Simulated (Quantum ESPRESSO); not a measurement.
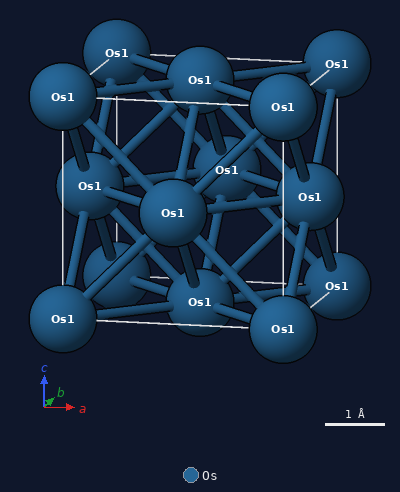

Figure 1. The input geometry (ball-and-stick view of the cell 4 times as large as that of the calculation, set on its symmetry axes, seen slightly off an axis; atoms are numbered from 1 in the order of the input). Near neighbours in the crystal (not all of them lie inside the picture): Os has 12 Os at 2.75 Å.

**Wannier calculation of Os (part 1 of 2)**

System: Os (1 atom in the cell).
Method: Kohn-Sham DFT of a periodic cell, PBEsol, DFT+U, PseudoDojo 0.4.1 SR PBEsol standard, no spin polarisation (Quantum ESPRESSO 7.5).

The structure derives from an entry of the Crystallography Open Database.

## Input file
```
&CONTROL
  calculation = 'scf'
  prefix = 'pwscf'
  outdir = './tmp'
  pseudo_dir = './pseudo'
  tprnfor = .true.
  tstress = .true.
  disk_io = 'low'
/
&SYSTEM
  ibrav = 0
  nat = 1
  ntyp = 1
  ecutwfc = 52
  nbnd = 17
  occupations = 'smearing'
  smearing = 'fd'
  degauss = 0.00367493
/
&ELECTRONS
  conv_thr = 2d-10
  electron_maxstep = 120
  mixing_beta = 0.9
  diago_david_ndim = 3
/
ATOMIC_SPECIES
Os   190.2300 Os.upf
CELL_PARAMETERS angstrom
   0.0000000000    1.9450000000    1.9450000000
   1.9450000000    0.0000000000    1.9450000000
   1.9450000000    1.9450000000    0.0000000000
ATOMIC_POSITIONS crystal
Os     0.0000000000    0.0000000000    0.0000000000
K_POINTS automatic
9 9 9 0 0 0
HUBBARD {ortho-atomic}
U Os-5d 5.3
```

## File pw2wan.in
```
&INPUTPP
  prefix = 'pwscf'
  outdir = './tmp'
  seedname = 'w'
  write_mmn = .true.
  write_amn = .true.
  scdm_proj = .true.
  scdm_entanglement = 'erfc'
  scdm_mu = 26.51
  scdm_sigma = 3
/
```

## File bands.in
```
&CONTROL
  calculation = 'bands'
  prefix = 'pwscf'
  outdir = './tmp'
  pseudo_dir = './pseudo'
  disk_io = 'low'
/
&SYSTEM
  ibrav = 0
  nat = 1
  ntyp = 1
  ecutwfc = 52
  nbnd = 21
  occupations = 'smearing'
  smearing = 'fd'
  degauss = 0.00367493
/
&ELECTRONS
  conv_thr = 1d-08
  electron_maxstep = 120
  mixing_beta = 0.9
  diago_david_ndim = 3
  diago_full_acc = .true.
/
ATOMIC_SPECIES
Os   190.2300 Os.upf
CELL_PARAMETERS angstrom
   0.0000000000    1.9450000000    1.9450000000
   1.9450000000    0.0000000000    1.9450000000
   1.9450000000    1.9450000000    0.0000000000
ATOMIC_POSITIONS crystal
Os     0.0000000000    0.0000000000    0.0000000000
K_POINTS crystal
77
  0.00000000   0.00000000   0.00000000 1
  0.04166700   0.00000000   0.04166700 1
  0.08333300   0.00000000   0.08333300 1
  0.12500000   0.00000000   0.12500000 1
  0.16666700   0.00000000   0.16666700 1
  0.20833300   0.00000000   0.20833300 1
  0.25000000   0.00000000   0.25000000 1
  0.29166700   0.00000000   0.29166700 1
  0.33333300   0.00000000   0.33333300 1
  0.37500000   0.00000000   0.37500000 1
  0.41666700   0.00000000   0.41666700 1
  0.45833300   0.00000000   0.45833300 1
  0.50000000   0.00000000   0.50000000 1
  0.50000000   0.04166700   0.54166700 1
  0.50000000   0.08333300   0.58333300 1
  0.50000000   0.12500000   0.62500000 1
  0.50000000   0.16666700   0.66666700 1
  0.50000000   0.20833300   0.70833300 1
  0.50000000   0.25000000   0.75000000 1
  0.46875000   0.28125000   0.75000000 1
  0.43750000   0.31250000   0.75000000 1
  0.40625000   0.34375000   0.75000000 1
  0.37500000   0.37500000   0.75000000 1
  0.34615400   0.34615400   0.69230800 1
  0.31730800   0.31730800   0.63461500 1
  0.28846200   0.28846200   0.57692300 1
  0.25961500   0.25961500   0.51923100 1
  0.23076900   0.23076900   0.46153800 1
  0.20192300   0.20192300   0.40384600 1
  0.17307700   0.17307700   0.34615400 1
  0.14423100   0.14423100   0.28846200 1
  0.11538500   0.11538500   0.23076900 1
  0.08653800   0.08653800   0.17307700 1
  0.05769200   0.05769200   0.11538500 1
  0.02884600   0.02884600   0.05769200 1
  0.00000000   0.00000000   0.00000000 1
  0.05000000   0.05000000   0.05000000 1
  0.10000000   0.10000000   0.10000000 1
  0.15000000   0.15000000   0.15000000 1
  0.20000000   0.20000000   0.20000000 1
  0.25000000   0.25000000   0.25000000 1
  0.30000000   0.30000000   0.30000000 1
  0.35000000   0.35000000   0.35000000 1
  0.40000000   0.40000000   0.40000000 1
  0.45000000   0.45000000   0.45000000 1
  0.50000000   0.50000000   0.50000000 1
  0.51785700   0.46428600   0.51785700 1
  0.53571400   0.42857100   0.53571400 1
  0.55357100   0.39285700   0.55357100 1
  0.57142900   0.35714300   0.57142900 1
  0.58928600   0.32142900   0.58928600 1
  0.60714300   0.28571400   0.60714300 1
  0.62500000   0.25000000   0.62500000 1
  0.59375000   0.25000000   0.65625000 1
  0.56250000   0.25000000   0.68750000 1
  0.53125000   0.25000000   0.71875000 1
  0.50000000   0.25000000   0.75000000 1
  0.50000000   0.28125000   0.71875000 1
  0.50000000   0.31250000   0.68750000 1
  0.50000000   0.34375000   0.65625000 1
  0.50000000   0.37500000   0.62500000 1
  0.50000000   0.40625000   0.59375000 1
  0.50000000   0.43750000   0.56250000 1
  0.50000000   0.46875000   0.53125000 1
  0.50000000   0.50000000   0.50000000 1
  0.48214300   0.48214300   0.53571400 1
  0.46428600   0.46428600   0.57142900 1
  0.44642900   0.44642900   0.60714300 1
  0.42857100   0.42857100   0.64285700 1
  0.41071400   0.41071400   0.67857100 1
  0.39285700   0.39285700   0.71428600 1
  0.37500000   0.37500000   0.75000000 1
  0.62500000   0.25000000   0.62500000 1
  0.59375000   0.18750000   0.59375000 1
  0.56250000   0.12500000   0.56250000 1
  0.53125000   0.06250000   0.53125000 1
  0.50000000   0.00000000   0.50000000 1
HUBBARD {ortho-atomic}
U Os-5d 5.3
```

Hardware: 1 thread of Arm Neoverse V2, 24 GiB of memory available, shared host.

Run as:
```bash
OMP_NUM_THREADS=1 pw.x -in pw.in > pw.out
OMP_NUM_THREADS=1 pw.x -in nscf.in > nscf.out
wannier90.x -pp w
OMP_NUM_THREADS=1 pw2wannier90.x -in pw2wan.in > pw2wan.out
wannier90.x w
OMP_NUM_THREADS=1 pw.x -in bands.in > bands.out
```

## Output
```
This program is part of the open-source Quantum ESPRESSO suite
     for quantum simulation of materials; please cite
         "P. Giannozzi et al., J. Phys.:Condens. Matter 21 395502 (2009);
         "P. Giannozzi et al., J. Phys.:Condens. Matter 29 465901 (2017);
         "P. Giannozzi et al., J. Chem. Phys. 152 154105 (2020);
          URL
     in publications or presentations arising from this work. More details at

     Message from routine setup:
     using ibrav=0 with symmetry is DISCOURAGED, use correct ibrav instead

     G-vector sticks info
     --------------------
     sticks:   dense  smooth     PW     G-vecs:    dense   smooth      PW
     Sum         379     379    121                 5029     5029     941

     Using Slab Decomposition

     bravais-lattice index     =            0
     lattice parameter (alat)  =       5.1980  a.u.
     unit-cell volume          =      99.3083 (a.u.)^3
     number of atoms/cell      =            1
     number of atomic types    =            1
     number of electrons       =        16.00
     number of Kohn-Sham states=           17
     kinetic-energy cutoff     =      52.0000  Ry
     charge density cutoff     =     208.0000  Ry
     scf convergence threshold =      2.0E-10
     mixing beta               =       0.9000
     number of iterations used =            8  plain     mixing
     Exchange-correlation= PBESOL
                           (   1   4  10   8   0   0   0)
     Hubbard projectors: ortho-atomic
     Hubbard parameters of DFT+U (Dudarev formulation) in eV:
     U(Os-5d) =  5.3000

     Internal variables: lda_plus_u =T, lda_plus_u_kind = 0

     Internal variables: orbital_resolved =F, hub_pot_fix =F, apply_U = F

     celldm(1)=   5.197966  celldm(2)=   0.000000  celldm(3)=   0.000000
     celldm(4)=   0.000000  celldm(5)=   0.000000  celldm(6)=   0.000000

     crystal axes: (cart. coord. in units of alat)
               a(1) = (   0.000000   0.707107   0.707107 )
               a(2) = (   0.707107   0.000000   0.707107 )
               a(3) = (   0.707107   0.707107   0.000000 )

     reciprocal axes: (cart. coord. in units 2 pi/alat)
               b(1) = ( -0.707107  0.707107  0.707107 )
               b(2) = (  0.707107 -0.707107  0.707107 )
               b(3) = (  0.707107  0.707107 -0.707107 )

     PseudoPot. # 1 for Os read from file:
     Os.upf
     Pseudo is Norm-conserving + core correction, Zval = 16.0
     Generated using ONCVPSP code by D. R. Hamann
     Using radial grid of 1328 points,  8 beta functions with:
                l(1) =   0
                l(2) =   0
                l(3) =   1
                l(4) =   1
                l(5) =   2
                l(6) =   2
                l(7) =   3
                l(8) =   3

     atomic species   valence    mass     pseudopotential
     Os               16.00   190.23000     Os( 1.00)

     48 Sym. Ops., with inversion, found

   Cartesian axes

     site n.     atom                  positions (alat units)
         1        Os     tau(   1) = (   0.0000000   0.0000000   0.0000000  )

     number of k points=    35  Fermi-Dirac smearing, width (Ry)=  0.0037
                       cart. coord. in units 2pi/alat
        k(    1) = (   0.0000000   0.0000000   0.0000000), wk =   0.0027435
        k(    2) = (   0.0785674   0.0785674  -0.0785674), wk =   0.0219479
        k(    3) = (   0.1571348   0.1571348  -0.1571348), wk =   0.0219479
        k(    4) = (   0.2357023   0.2357023  -0.2357023), wk =   0.0219479
        k(    5) = (   0.3142697   0.3142697  -0.3142697), wk =   0.0219479
        k(    6) = (   0.1571348   0.0000000  -0.0000000), wk =   0.0164609
        k(    7) = (   0.2357023   0.0785674  -0.0785674), wk =   0.0658436
        k(    8) = (   0.3142697   0.1571348  -0.1571348), wk =   0.0658436
        k(    9) = (   0.3928371   0.2357023  -0.2357023), wk =   0.0658436
        k(   10) = (  -0.2357023  -0.3928371   0.3928371), wk =   0.0658436
        k(   11) = (  -0.1571348  -0.3142697   0.3142697), wk =   0.0658436
        k(   12) = (  -0.0785674  -0.2357023   0.2357023), wk =   0.0658436
        k(   13) = (  -0.0000000  -0.1571348   0.1571348), wk =   0.0329218
        k(   14) = (   0.3142697   0.0000000  -0.0000000), wk =   0.0164609
        k(   15) = (   0.3928371   0.0785674  -0.0785674), wk =   0.0658436
        k(   16) = (   0.4714045   0.1571348  -0.1571348), wk =   0.0658436
        k(   17) = (  -0.1571348  -0.4714045   0.4714045), wk =   0.0658436
        k(   18) = (  -0.0785674  -0.3928371   0.3928371), wk =   0.0658436
        k(   19) = (  -0.0000000  -0.3142697   0.3142697), wk =   0.0329218
        k(   20) = (   0.4714045   0.0000000  -0.0000000), wk =   0.0164609
        k(   21) = (   0.5499719   0.0785674  -0.0785674), wk =   0.0658436
        k(   22) = (  -0.0785674  -0.5499719   0.5499719), wk =   0.0658436
        k(   23) = (  -0.0000000  -0.4714045   0.4714045), wk =   0.0329218
        k(   24) = (   0.6285394   0.0000000  -0.0000000), wk =   0.0164609
        k(   25) = (  -0.0000000  -0.6285394   0.6285394), wk =   0.0329218
        k(   26) = (   0.3142697   0.1571348  -0.0000000), wk =   0.0658436
        k(   27) = (   0.3928371   0.2357023  -0.0785674), wk =   0.1316872
        k(   28) = (  -0.2357023  -0.3928371   0.5499719), wk =   0.1316872
        k(   29) = (   0.4714045   0.1571348  -0.0000000), wk =   0.0658436
        k(   30) = (  -0.1571348  -0.4714045   0.6285394), wk =   0.1316872
        k(   31) = (  -0.0785674  -0.3928371   0.5499719), wk =   0.1316872
        k(   32) = (  -0.0000000  -0.3142697   0.4714045), wk =   0.0658436
        k(   33) = (  -0.0785674  -0.5499719   0.7071068), wk =   0.0658436
        k(   34) = (  -0.0000000  -0.4714045   0.6285394), wk =   0.0658436
        k(   35) = (  -0.0785674  -0.3928371   0.7071068), wk =   0.0658436

     Dense  grid:     5029 G-vectors     FFT dimensions: (  24,  24,  24)

     Initial potential from superposition of free atoms

     starting charge      15.9998, renormalised to      16.0000

     STARTING HUBBARD OCCUPATIONS:

     =================== HUBBARD OCCUPATIONS ===================
     ------------------------ ATOM    1 ------------------------
     Tr[ns(  1)] =   6.00000
     eigenvalues:
       0.600  0.600  0.600  0.600  0.600
     eigenvectors (columns):
       1.000  0.000  0.000  0.000  0.000
       0.000  1.000  0.000  0.000  0.000
       0.000  0.000  1.000  0.000  0.000
       0.000  0.000  0.000  1.000  0.000
       0.000  0.000  0.000  0.000  1.000
     occupation matrix ns (before diag.):
       0.600  0.000  0.000  0.000  0.000
       0.000  0.600  0.000  0.000  0.000
       0.000  0.000  0.600  0.000  0.000
       0.000  0.000  0.000  0.600  0.000
       0.000  0.000  0.000  0.000  0.600

     Number of occupied Hubbard levels =    6.0000

     Atomic wfc used for Hubbard projectors are orthogonalized

     Starting wfcs are   10 randomized atomic wfcs +    7 random wfcs

     Self-consistent Calculation

     iteration #  1     ecut=    52.00 Ry     beta= 0.90
     Davidson diagonalization with overlap
     ethr =  1.00E-02,  avg # of iterations =  5.3

     =================== HUBBARD OCCUPATIONS ===================
     ------------------------ ATOM    1 ------------------------
     Tr[ns(  1)] =   6.85737
     eigenvalues:
       0.667  0.667  0.667  0.714  0.714
     eigenvectors (columns):
      -0.000 -0.000 -0.000  0.633 -0.774
      -0.302  0.577 -0.759 -0.000 -0.000
      -0.583  0.518  0.626 -0.000 -0.000
       0.000  0.000  0.000 -0.774 -0.633
       0.754  0.632  0.180  0.000  0.000
     occupation matrix ns (before diag.):
       0.714 -0.000 -0.000  0.000  0.000
      -0.000  0.667 -0.000  0.000  0.000
      -0.000 -0.000  0.667  0.000  0.000
       0.000  0.000  0.000  0.714 -0.000
       0.000  0.000  0.000 -0.000  0.667

     Number of occupied Hubbard levels =    6.8574

     Threshold (ethr) on eigenvalues was too large:
     Diagonalizing with lowered threshold

     Davidson diagonalization with overlap
     ethr =  1.75E-04,  avg # of iterations =  1.9

     total energy              =    -201.87469126 Ry
     estimated scf accuracy    <       0.02805530 Ry

     iteration #  2     ecut=    52.00 Ry     beta= 0.90
     Davidson diagonalization with overlap
     ethr =  1.75E-04,  avg # of iterations =  2.1

     total energy              =    -201.88409086 Ry
     estimated scf accuracy    <       0.02110289 Ry

     iteration #  3     ecut=    52.00 Ry     beta= 0.90
     Davidson diagonalization with overlap
     ethr =  1.32E-04,  avg # of iterations =  1.7

     total energy              =    -201.88813941 Ry
     estimated scf accuracy    <       0.00020263 Ry

     iteration #  4     ecut=    52.00 Ry     beta= 0.90
     Davidson diagonalization with overlap
     ethr =  1.27E-06,  avg # of iterations =  2.3

     total energy              =    -201.88821009 Ry
     estimated scf accuracy    <       0.00003398 Ry

     iteration #  5     ecut=    52.00 Ry     beta= 0.90
     Davidson diagonalization with overlap
     ethr =  2.12E-07,  avg # of iterations =  1.0

     total energy              =    -201.88823114 Ry
     estimated scf accuracy    <       0.00000099 Ry

     iteration #  6     ecut=    52.00 Ry     beta= 0.90
     Davidson diagonalization with overlap
     ethr =  6.18E-09,  avg # of iterations =  1.0

     total energy              =    -201.88823202 Ry
     estimated scf accuracy    <       0.00000001 Ry

     iteration #  7     ecut=    52.00 Ry     beta= 0.90
     Davidson diagonalization with overlap
     ethr =  8.24E-11,  avg # of iterations =  2.0

     End of self-consistent calculation

     =================== HUBBARD OCCUPATIONS ===================
     ------------------------ ATOM    1 ------------------------
     Tr[ns(  1)] =   6.96836
     eigenvalues:
       0.664  0.664  0.664  0.746  0.746
     eigenvectors (columns):
      -0.000 -0.000  0.000 -0.602 -0.798
      -0.293  0.322  0.900  0.000 -0.000
      -0.602  0.669 -0.435  0.000 -0.000
       0.000  0.000 -0.000  0.798 -0.602
       0.743  0.670  0.003 -0.000 -0.000
     occupation matrix ns (before diag.):
       0.746 -0.000 -0.000  0.000  0.000
      -0.000  0.664 -0.000  0.000  0.000
      -0.000 -0.000  0.664  0.000  0.000
       0.000  0.000  0.000  0.746 -0.000
       0.000  0.000  0.000 -0.000  0.664

     Number of occupied Hubbard levels =    6.9684

          k = 0.0000 0.0000 0.0000 (   609 PWs)   bands (ev):

   -61.8781 -20.7563 -20.7563 -20.7563  13.9798  20.8426  20.8426  20.8426
    23.3057  23.3057  37.7552  43.2380  43.2380  43.2380  48.4428  58.4580
    58.4580

          k = 0.0786 0.0786-0.0786 (   624 PWs)   bands (ev):

   -61.8731 -20.8729 -20.7747 -20.7747  14.5135  20.5431  21.0621  21.0621
    23.1642  23.1642  38.7069  41.3377  44.1796  44.1796  50.7928  54.3262
    55.7183

          k = 0.1571 0.1571-0.1571 (   628 PWs)   bands (ev):

   -61.8530 -21.1543 -20.8134 -20.8134  15.7736  20.2292  21.2184  21.2184
    23.3781  23.3781  38.4720  40.7950  46.7109  46.7109  48.4651  50.9540
    50.9540

          k = 0.2357 0.2357-0.2357 (   613 PWs)   bands (ev):

   -61.8288 -21.4586 -20.8524 -20.8524  16.5221  20.8297  20.8297  21.3602
    24.5319  24.5319  36.0081  39.5426  46.4879  46.4879  49.1332  50.3714
    50.3714

          k = 0.3143 0.3143-0.3143 (   625 PWs)   bands (ev):
```

Time and hardware: the Quantum ESPRESSO run behind this needed 51 s of wall time on one thread of Arm Neoverse V2. The machine was shared, so the time is rough.
